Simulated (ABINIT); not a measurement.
# Band structure of K₂Se

K₂Se, cubic, space group Fm3̄m (No. 225), a = 7.676 Å. These bands were computed with LDA in ABINIT (a plane-wave cutoff of 1306 eV). Dots are the computed points. Zero is the top of the valence band.

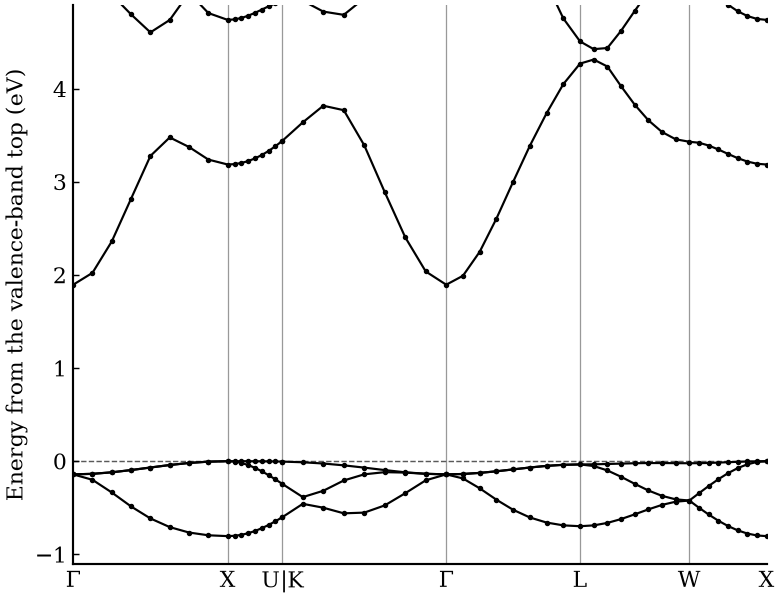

## Exercises

1. Where on the path is the highest filled state?
2. Where is the bottom of the conduction band?
3. Is the gap on this path direct, and how large is it?

## Answers

1. At X.
2. At Γ.
3. Indirect, 1.90 eV; the smallest vertical gap is 2.04 eV.

Gaps from LDA tend to fall short of measured ones, often by a third or more. The run leaves out spin–orbit coupling, which splits some of these bands by up to a few tenths of an eV.

Wall times in the study that this comes from, which may hold more runs than are used here (ABINIT, LDA, K2Se, 3 atoms, cutoff 48 Ha), all on 8 MPI ranks of Arm Neoverse V1, shared host:

| run | k-mesh | wall time |
| --- | --- | --- |
| SCF | 6×6×6 | 34 s |
| bands | – | 77 s |

Each time is that of one step. Some steps read the files of earlier runs, which need not all be listed here.
